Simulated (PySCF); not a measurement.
# r2SCAN/aug-cc-pVTZ run of PN (phosphorus nitride)

Aim: the vertical singlet–triplet gap of PN (phosphorus nitride) at r2SCAN/aug-cc-pVTZ, from 2 runs. Input form: a Python script.

The results are computed with PySCF 2.14.0.

4 further runs of the same task are left out: 4 set aside as unsound or not needed. Runs told in other sessions of the task aren't counted.

**The experiment to reproduce.**

From NIST CCCBDB, for the gas: dipole moment 2.75 D.

The results are compared with them further down.

## Step 1: The system as given

The species is PN (2 atoms), meant as a singlet with charge 0. SMILES: `N#P`. Geometry: the measured bond length.

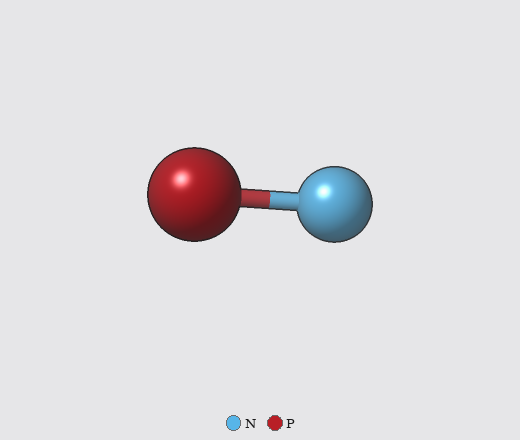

Viewed from a chosen angle; nitrogen blue, phosphorus red.

## Step 2: The energy at r2SCAN/aug-cc-pVTZ

mol.xyz

```xyz
2

N      0.000000     0.000000     0.000000
P      0.000000     0.000000     1.490866
```

job.py

```python
from pyscf import gto, dft

system = gto.Mole()
system.atom = 'mol.xyz'
system.basis = 'aug-cc-pvtz'
system.max_memory = 1860
system.verbose = 3
system.build()

ks = dft.RKS(system)
ks.xc = 'r2scan'
ks.grids.level = 5
ks.conv_tol = 1e-10
ks.kernel()
if not ks.converged:
    ks = ks.newton().run(ks.mo_coeff, ks.mo_occ)

etot = ks.e_tot
print(f'total energy: {etot:.8f} hartree')
```

Command:

```sh
$ OMP_NUM_THREADS=1 python job.py
```

Log:

```text
converged SCF energy = -396.040790550046
total energy: -396.04079055 hartree
```

Run time: 12 s. Hardware: 1 thread of Arm Neoverse V2, shared host; peak memory 0.5 GiB.

## Step 3: The triplet, same level

job.py

```python
from pyscf import gto, dft

mol = gto.Mole()
mol.atom = '''
N      0.000000     0.000000     0.000000
P      0.000000     0.000000     1.490866
'''
mol.basis = 'aug-cc-pvtz'
mol.spin = 2
mol.max_memory = 1860
mol.charge = 0
mol.verbose = 4
mol.build()

ks = dft.UKS(mol, xc='r2scan')
ks.grids.level = 5
ks.conv_tol = 1e-10
ks.kernel()
if not ks.converged:
    ks = ks.newton().run(ks.mo_coeff, ks.mo_occ)

etot = ks.e_tot
print('E(%s) = %.9f' % ('R2SCAN', etot))
```

Command:

```sh
$ OMP_NUM_THREADS=1 python job.py
```

Log:

```text
PySCF version 2.14.0

[INPUT] num. atoms = 2
[INPUT] num. electrons = 22
[INPUT] charge = 0
[INPUT] spin (= nelec alpha-beta = 2S) = 2
[INPUT] symmetry False subgroup None
[INPUT] Mole.unit = angstrom
[INPUT] Symbol           X                Y                Z      unit          X                Y                Z       unit  Magmom
[INPUT]  1 N      0.000000000000   0.000000000000   0.000000000000 AA    0.000000000000   0.000000000000   0.000000000000 Bohr   0.0
[INPUT]  2 P      0.000000000000   0.000000000000   1.490866000000 AA    0.000000000000   0.000000000000   2.817328428426 Bohr   0.0

nuclear repulsion = 37.2693502612576
number of shells = 26
number of NR pGTOs = 133
number of NR cGTOs = 96
basis = aug-cc-pvtz
ecp = {}

[... 35 lines left out ...]
[... the frontier-level lines of each cycle are left out ...]
[... 9 lines left out ...]
[... 11 lines left out ...]
[... 11 lines left out ...]
[... 11 lines left out ...]
[... 11 lines left out ...]
[... 5 lines left out ...]

cycle= 11 E= -395.900693335363  delta_E= -5.69e-09  |g|= 9.46e-06  |ddm|= 0.00016


cycle= 12 E= -395.900693335468  delta_E= -1.05e-10  |g|= 7.07e-06  |ddm|= 2.42e-05


cycle= 13 E= -395.900693335526  delta_E= -5.71e-11  |g|= 3.03e-06  |ddm|= 2e-05


Extra cycle  E= -395.900693335537  delta_E= -1.19e-11  |g|= 6.46e-06  |ddm|= 1.86e-05
converged SCF energy = -395.900693335537  <S^2> = 2.0262235  2S+1 = 3.0174317
E(R2SCAN) = -395.900693336
```

It took 29 s on 1 thread of Arm Neoverse V2, shared host; peak memory 0.51 GiB.

## Step 4: What came out

At r2SCAN/aug-cc-pVTZ:

```
                                        quantity          value
                           singlet: total energy  -396.04079 Eh
                          singlet: dipole moment         2.72 D
                            singlet: HOMO energy       -8.12 eV
                            singlet: LUMO energy       -3.23 eV
                          singlet: HOMO–LUMO gap        4.89 eV
                           triplet: total energy  -395.90069 Eh
                          triplet: dipole moment         1.07 D
     triplet: HOMO energy (highest over α and β)       -4.35 eV
                                   triplet: ⟨S²⟩          2.026
vertical energy of the triplet above the singlet       3.812 eV
```

**Reading.** At this shape the triplet lies 3.81 eV (88 kcal/mol) above the singlet. At r2SCAN/aug-cc-pVTZ: The measured dipole moment is 2.75 D (NIST CCCBDB); the computed value is 0.03 D (1.0 %) too low.
